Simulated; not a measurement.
Run report: AlRu, geometry relaxation (part 1 of 2)

AlRu (Pm-3m, 12 atoms in the cell), computed with DFT PBEsol, scalar-relativistic, plane waves, PAW, no spin polarisation.

The structure derives from a Materials Project entry. It belongs to a series of runs on one base structure; here: 0 of 6 Ru sites taken by Mn, cell and atoms relaxed. Figures and captions count atoms from 1; the log counts them from 0 in places.

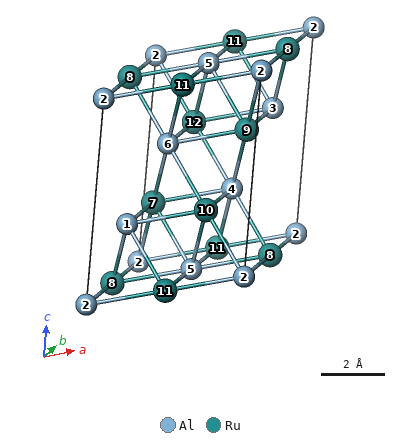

**Figure 1.** The input geometry (ball-and-stick view of the cell of the calculation, seen slightly off an axis; atoms are numbered from 1 in the order of the input). An atom can appear more than once, as a periodic image. Near neighbours in the periodic cell (some may lie outside the picture): Al has 8 Ru at 2.58 Å; Ru has 8 Al at 2.58 Å.

Results in brief

```csv
quantity,value
outcome,converged
space group (tolerance 0.01 Å),Pm-3m (221)
electrons treated,114
free energy,−38053.8547 eV
Fermi energy,16.303 eV
gap on the k-point mesh,none (metallic)
pressure,0.01 GPa
final volume,158.16 Å³
largest force (length of the vector) at the end,under 0.001 eV/Å
final cell,"a = 5.154 Å, b = 5.154 Å, c = 6.661 Å, α = 75.04°, β = 75.04°, γ = 70.40°"
hardware,"2 threads of Intel Xeon (Granite Rapids), 32 GiB of memory available, shared host"
wall time,52 s (CPU time 1.7 min)
peak memory,1.1 GiB
```

Input
```yaml
crystal:
  lattice:
    - [2.9763144546, -2.9763144546, -2.9763144546]
    - [2.9763144546, -2.9763144546, 2.9763144546]
    - [-2.9763144546, -5.9526289091, 0.0]
  atoms:
    - { symbol: Al, position: [0.1666666667, 0.1666666667, 0.3333333333] }
    - { symbol: Al, position: [0.0, 0.0, 0.0] }
    - { symbol: Al, position: [0.8333333333, 0.8333333333, 0.6666666667] }
    - { symbol: Al, position: [0.6666666667, 0.6666666667, 0.3333333333] }
    - { symbol: Al, position: [0.5, 0.5, 0.0] }
    - { symbol: Al, position: [0.3333333333, 0.3333333333, 0.6666666667] }
    - { symbol: Ru, position: [0.1666666667, 0.6666666667, 0.3333333333] }
    - { symbol: Ru, position: [0.0, 0.5, 0.0] }
    - { symbol: Ru, position: [0.8333333333, 0.3333333333, 0.6666666667] }
    - { symbol: Ru, position: [0.6666666667, 0.1666666667, 0.3333333333] }
    - { symbol: Ru, position: [0.5, 0.0, 1.0] }
    - { symbol: Ru, position: [0.3333333333, 0.8333333333, 0.6666666667] }
basis:
  ecutwfc: 420
kpoints:
  mp_grid: { grid: [8, 8, 6] }
hamiltonian:
  xc: pbesol
scf:
  occupations: { method: gaussian, width: 0.1 }
output:
  forces: true
  stress: true
  eigenvalues: true
relax:
  adjacent_minimum: "off"
  f_tol: 0.015
  max_steps: 60
  cell: { stress_tol: 0.15 }
```

Launched with:
```bash
dft run input.yaml --threads 2 --pin off --max-ram 5120MiB --backend cpu --events-out ev --progress --plain --runs-dir out
```

Output
```
Engine: dft, x86_64-unknown-linux-gnu
Pseudopotentials: kind: paw
Pseudopotential: Al, paw, valence charge 3, recommended cutoff 420 eV (normal), Al.paw
Pseudopotential: Ru, paw, valence charge 16, recommended cutoff 420 eV (normal), Ru.paw
Functional definition: PBEsol
  exchange = pbesol_x
  correlation = pbesol_c
Crystal: 12 atoms, lattice volume = 158.193 Å³
Basis set: ecut = 420 eV, 3103 PW (Γ), exchange–correlation on 72×72×90 points (8 copies of the dense FFT grid, shifted against one another)
Bands: 69, of which v1, the nominal top of the filled ones, is band 57 counted from 1 (56 counted from 0)
Symmetry: 24 space group operations
Space group: Pm-3m (ITA 221), of the structure as read, at distance tolerance 5.4e-5 Å
k-points: 114 of 384
Non-local potential: Al, projectors of the file, l = 0: 2, l = 1: 2, l = 2: 1
Non-local potential: Ru, projectors of the file, l = 0: 3, l = 1: 2, l = 2: 2, l = 3: 1
PAW form: soft (Blöchl's): semilocal exchange-correlation on the pseudo side does not see the compensation charge
PAW frozen core: Al, regenerated for the run's functional, and the local potential with it (the file was generated under x = pbe(κ = 0.804, μ = 0.2195149727645171), c = pbe(β = 0.06672455060314922))
PAW frozen core: Ru, regenerated for the run's functional, and the local potential with it (the file was generated under x = pbe(κ = 0.804, μ = 0.2195149727645171), c = pbe(β = 0.06672455060314922))
PAW one-centre angular grid: Al, 110 points (default); XC on 64 Gauss nodes
PAW one-centre angular grid: Ru, 590 points (default); XC on 64 Gauss nodes
Initial density: superposition of atomic densities (neutral atoms: chi_scale 0, normalization atom), corrected by the library's trained network
Initial wavefunctions: pseudopotential atomic-orbital guess
Functional: x = pbesol(κ = 0.804, μ = 0.12345679012345678), c = pbesol(β = 0.046)
SCF iter   1: F=—  HF=-38053.887150 eV  |F-HF|=—  |Δ(HF+E_count)|=         —  Δρ=9.04e-3  dr2=1.50e-1  ethr=1.77e-3  ⟨swp⟩=7.1  Hψ=30165  notcnv=0  defer=54
preconditioner: auto → Kerker (q_TF=auto, 2.583 Å⁻¹)  [metal: Δε(μ)=0.015 eV  Ē_g=5.998 eV  σ=0.100 eV  W_gap=0.08  n_scr=38 (ndim 8)  ℏωp=24.0 eV  f_vac=0.000  D(μ)=9.80/eV (n_scr^D=102)]
SCF iter   2: F=—  HF=-38053.858971 eV  |F-HF|=—  |Δ(HF+E_count)|=   2.82e-2  Δρ=3.54e-3  dr2=2.34e-2  ethr=1.32e-4  ⟨swp⟩=1.3  Hψ=10025  notcnv=0  defer=80
SCF iter   3: F=—  HF=-38053.854361 eV  |F-HF|=—  |Δ(HF+E_count)|=   4.61e-3  Δρ=5.57e-4  dr2=2.18e-4  ethr=2.05e-5  ⟨swp⟩=2.0  Hψ=10803  notcnv=0  defer=80
SCF iter   4: F=—  HF=-38053.854379 eV  |F-HF|=—  |Δ(HF+E_count)|=   1.73e-5  Δρ=8.96e-5  dr2=2.13e-5  ethr=1.91e-7  ⟨swp⟩=2.0  Hψ=11574  notcnv=0  defer=80
SCF iter   5: F=—  HF=-38053.854517 eV  |F-HF|=—  |Δ(HF+E_count)|=   1.39e-4  Δρ=1.98e-5  dr2=6.86e-7  ethr=1.87e-8  ⟨swp⟩=2.2  Hψ=10951  notcnv=0  defer=80
SCF iter   6: F=-38053.854517 eV  HF=-38053.854517 eV  |F-HF|=1.11e-8  |Δ(HF+E_count)|=   3.02e-7  Δρ=4.55e-6  dr2=2.54e-8  ethr=8.77e-11  ⟨swp⟩=9.7  Hψ=31288  notcnv=0
SCF 1 converged in 6 iterations: F = -38053.854517 eV  dr2 = 2.54e-8
  greatest PAW one-centre occupation: 0.999 electrons in one spin orbital (limit 2), on the Ru atom at site 11 (counted from 0), in its partial waves of l = 0
relax step   1: F+E_penalty+E_count = -38053.85451706 eV  Δ(F+E_penalty+E_count) = +0.000e0 eV  max|allowed force component| = 9.664e-27 eV/Å  Δτ_max = 0.0000 Å  P = -0.033 GPa  Ω = 158.193 Å³  (6 SCF iters, dr2 threshold 1.00e-7 eV, accepted)
Crystal: 12 atoms, lattice volume = 158.162 Å³
Basis set: ecut = 420 eV, 3099 PW (Γ), exchange–correlation on 72×72×90 points (8 copies of the dense FFT grid, shifted against one another)
Initial density: handed on by an earlier stage of this run
Initial wavefunctions: those handed on with the density
iter 1 solved again at ethr=7.22e-8 eV; its pass at ethr=3.10e-3 eV (dr2=8.23e-5 eV) is discarded
SCF iter   1: F=—  HF=-38053.854524 eV  |F-HF|=—  |Δ(HF+E_count)|=         —  Δρ=2.41e-4  dr2=2.73e-5  ethr=7.22e-8  ⟨swp⟩=3.0  Hψ=35324  notcnv=0
preconditioner: auto → Kerker (q_TF=auto, 2.583 Å⁻¹)  [metal: Δε(μ)=0.004 eV  Ē_g=5.992 eV  σ=0.100 eV  W_gap=0.02  n_scr=38 (ndim 8)  ℏωp=24.0 eV  f_vac=0.000  D(μ)=9.85/eV (n_scr^D=102)]
SCF iter   2: F=—  HF=-38053.854681 eV  |F-HF|=—  |Δ(HF+E_count)|=   1.57e-4  Δρ=1.31e-4  dr2=9.51e-6  ethr=2.39e-8  ⟨swp⟩=1.0  Hψ=7866  notcnv=0
SCF iter   3: F=—  HF=-38053.854679 eV  |F-HF|=—  |Δ(HF+E_count)|=   1.45e-6  Δρ=1.29e-5  dr2=2.07e-7  ethr=8.35e-9  ⟨swp⟩=1.0  Hψ=7867  notcnv=0
iter 4 did not close the SCF: its close was put off for the readings that it lacked (scf_convergence_deferred on its scf_iter line)
SCF iter   4: F=-38053.854679 eV  HF=-38053.854679 eV  |F-HF|=4.07e-9  |Δ(HF+E_count)|=   5.25e-8  Δρ=2.24e-6  dr2=6.31e-9  ethr=1.82e-10  ⟨swp⟩=2.1  Hψ=12305  notcnv=0
iter 5 did not close the SCF: its close was put off for the readings that it lacked (scf_convergence_deferred on its scf_iter line)
SCF iter   5: F=-38053.854679 eV  HF=-38053.854679 eV  |F-HF|=1.53e-10  |Δ(HF+E_count)|=   1.85e-9  Δρ=4.61e-7  dr2=2.91e-10  ethr=5.53e-12  ⟨swp⟩=2.0  Hψ=12953  notcnv=0
SCF iter   6: F=-38053.854679 eV  HF=-38053.854679 eV  |F-HF|=7.28e-12  |Δ(HF+E_count)|=  3.64e-11  Δρ=1.06e-7  dr2=1.33e-11  ethr=1.00e-12  ⟨swp⟩=1.4  Hψ=16801  notcnv=0
SCF 2 converged in 6 iterations: F = -38053.854679 eV  dr2 = 1.33e-11
relax step   2: F+E_penalty+E_count = -38053.85467936 eV  Δ(F+E_penalty+E_count) = -1.623e-4 eV  max|allowed force component| = 1.888e-27 eV/Å  Δτ_max = 0.0000 Å  P = +0.009 GPa  Ω = 158.162 Å³  energy of the carried Pulay correction = +1.005e-5 eV  (6 SCF iters, dr2 threshold 1.41e-7 eV, accepted)
Initial wavefunctions: pseudopotential atomic-orbital guess (no wavefunctions were taken with the density)
iter 1 solved again at ethr=5.43e-8 eV; its pass at ethr=3.10e-3 eV (dr2=6.19e-5 eV) is discarded
SCF iter   1: F=—  HF=-38053.854501 eV  |F-HF|=—  |Δ(HF+E_count)|=         —  Δρ=5.82e-6  dr2=6.26e-9  ethr=5.43e-8  ⟨swp⟩=3.0  Hψ=51844  notcnv=0
eigensolver tolerance schedule: the retry pair's looser diagonalisation over-reported the residual by 9882.37 of it (diagonalisation noise at 0.21 of the residual, at the tolerance the schedule requests for it); recorded, not acted on — ethr = c·dr2/N_el stays at c = 1.0e-1
preconditioner: auto → Kerker (q_TF=auto, 2.583 Å⁻¹)  [metal: Δε(μ)=0.005 eV  Ē_g=5.992 eV  σ=0.100 eV  W_gap=0.03  n_scr=38 (ndim 8)  ℏωp=24.0 eV  f_vac=0.000  D(μ)=9.85/eV (n_scr^D=102)]
SCF iter   2: F=—  HF=-38053.854661 eV  |F-HF|=—  |Δ(HF+E_count)|=   1.60e-4  Δρ=2.94e-6  dr2=1.06e-9  ethr=1.00e-12  ⟨swp⟩=6.1  Hψ=41935  notcnv=0
iter 3 did not close the SCF: its close was put off for the readings that it lacked (scf_convergence_deferred on its scf_iter line)
SCF iter   3: F=-38053.854661 eV  HF=-38053.854661 eV  |F-HF|=6.55e-11  |Δ(HF+E_count)|=  2.26e-10  Δρ=1.52e-6  dr2=3.42e-10  ethr=1.00e-12  ⟨swp⟩=1.0  Hψ=7866  notcnv=0
iter 4 did not close the SCF: its close was put off for the readings that it lacked (scf_convergence_deferred on its scf_iter line)
SCF iter   4: F=-38053.854661 eV  HF=-38053.854661 eV  |F-HF|=0.00e0  |Δ(HF+E_count)|=  2.91e-11  Δρ=1.66e-7  dr2=2.67e-11  ethr=1.00e-12  ⟨swp⟩=1.0  Hψ=7866  notcnv=0
iter 5 did not close the SCF: its close was put off for the readings that it lacked (scf_convergence_deferred on its scf_iter line)
SCF iter   5: F=-38053.854661 eV  HF=-38053.854661 eV  |F-HF|=7.28e-12  |Δ(HF+E_count)|=    0.00e0  Δρ=7.83e-8  dr2=7.56e-12  ethr=1.00e-12  ⟨swp⟩=1.0  Hψ=7866  notcnv=0
iter 6 did not close the SCF: its close was put off for the readings that it lacked (scf_convergence_deferred on its scf_iter line)
SCF iter   6: F=-38053.854661 eV  HF=-38053.854661 eV  |F-HF|=1.46e-11  |Δ(HF+E_count)|=  1.46e-11  Δρ=2.32e-8  dr2=5.96e-13  ethr=1.00e-12  ⟨swp⟩=1.0  Hψ=7866  notcnv=0
SCF iter   7: F=-38053.854661 eV  HF=-38053.854661 eV  |F-HF|=1.46e-11  |Δ(HF+E_count)|=  7.28e-12  Δρ=1.36e-8  dr2=2.12e-13  ethr=1.00e-12  ⟨swp⟩=1.0  Hψ=16188  notcnv=0
SCF 3 converged in 7 iterations: F = -38053.854661 eV  dr2 = 2.12e-13
relax step   3: F+E_penalty+E_count = -38053.85466121 eV  Δ(F+E_penalty+E_count) = +1.815e-5 eV  max|allowed force component| = 2.876e-28 eV/Å  Δτ_max = 0.0000 Å  P = +0.009 GPa  Ω = 158.162 Å³  stress off target by 1.01e-1 GPa  SCF on the basis re-selected at this cell (its energy is not comparable with the rows above)  (7 SCF iters)
```

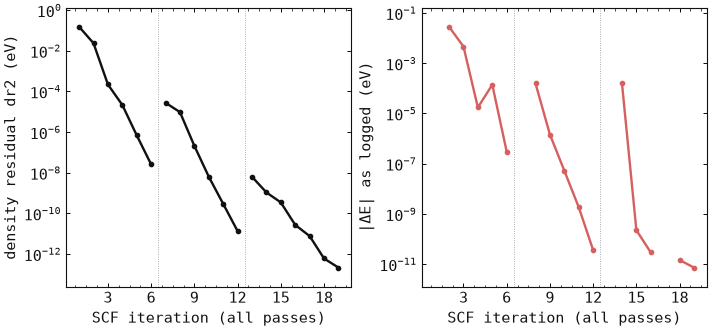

**Figure 2.** Convergence of the self-consistent field: density residual dr2 and size of the energy change against the SCF iteration. The dotted lines part the SCF passes of the relaxation: geometry steps, rejected trials and re-solves on a re-selected basis. The passes take 6, 6 and 7 iterations.

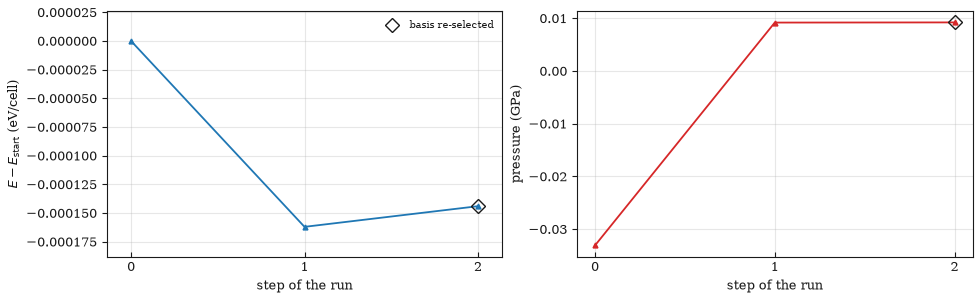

**Figure 3.** Progress of the relaxation, step by step (the first geometry is step 0 here and step 1 in the log). The energy falls by 0.2 meV per cell of the calculation in 1 geometry step. All forces vanish by symmetry, so only the cell relaxes. The pressure goes from −0.03 to 0.01 GPa. No atom moves by more than 0.005 Å relative to the cell. A last SCF at the same geometry on a re-selected plane-wave basis shifts the energy by +0.0 meV per cell of the calculation.

```
basis re-selected at this cell: Δ(F+E_penalty+E_count) = +1.815e-5 eV, ΔP = +0.000 GPa vs the last step (what re-selecting the basis moved, of the pressure what is left beyond the Pulay correction that the steps carried, after the strain that the cell walked since its last selection, with what the two solves' SCF thresholds leave and, on support functions, any second-order correction that the steps lacked; it is no measure of the basis error at this ecutwfc). This SCF's stress stands 1.01e-1 GPa from its target on what of the cell is left free (relax.cell.stress_tol is 1.50e-1 GPa) and its largest allowed force component is 2.88e-28 eV/Å (relax.f_tol is 1.50e-2 eV/Å): within both
SCF converged after 7 iterations
Free energy (F): -38053.854661 eV
Harris-Foulkes:  -38053.854661 eV  (|F-HF|=1.46e-11)
Internal energy: -38053.805393 eV  (E = F + TS)
E sigma→0 (E₀):  -38053.830027 eV
Entropy (-TS):   -0.049268 eV (-4.106 meV/atom)
Fermi energy:    16.302600 eV
--- Per-component energies (eV) ---
  E_band       = -699.506388
  E_kinetic    = 3263.138952
  E_local      = -10704.768044  (includes V_loc(G=0)·N_el)
  E_nonlocal   = 2139.861027
  E_hartree    = 3796.203000
  E_xc         = -1386.177367
  E_vxc        = -1623.827958  (∫ρ·V_xc dr)
  E_paw        = -23132.522936  (= ΣΔE_a)
  E_vpaw       = -1366.315227  (= ΣTr[D̂ρ^β])
  E_aug_tail   = -0.001150  (compensation charges beyond the density's cutoff)
  E_ewald      = -12031.173485
  E_core_change = 1.634610  (= ΣΔE_core)
  E_smearing   = -0.049268  (= −TS)
  E_closure    = -0.000000  (closes the sum)
  Σ components = -38053.854661   (vs F -38053.854661, Δ=0.00e0)
```
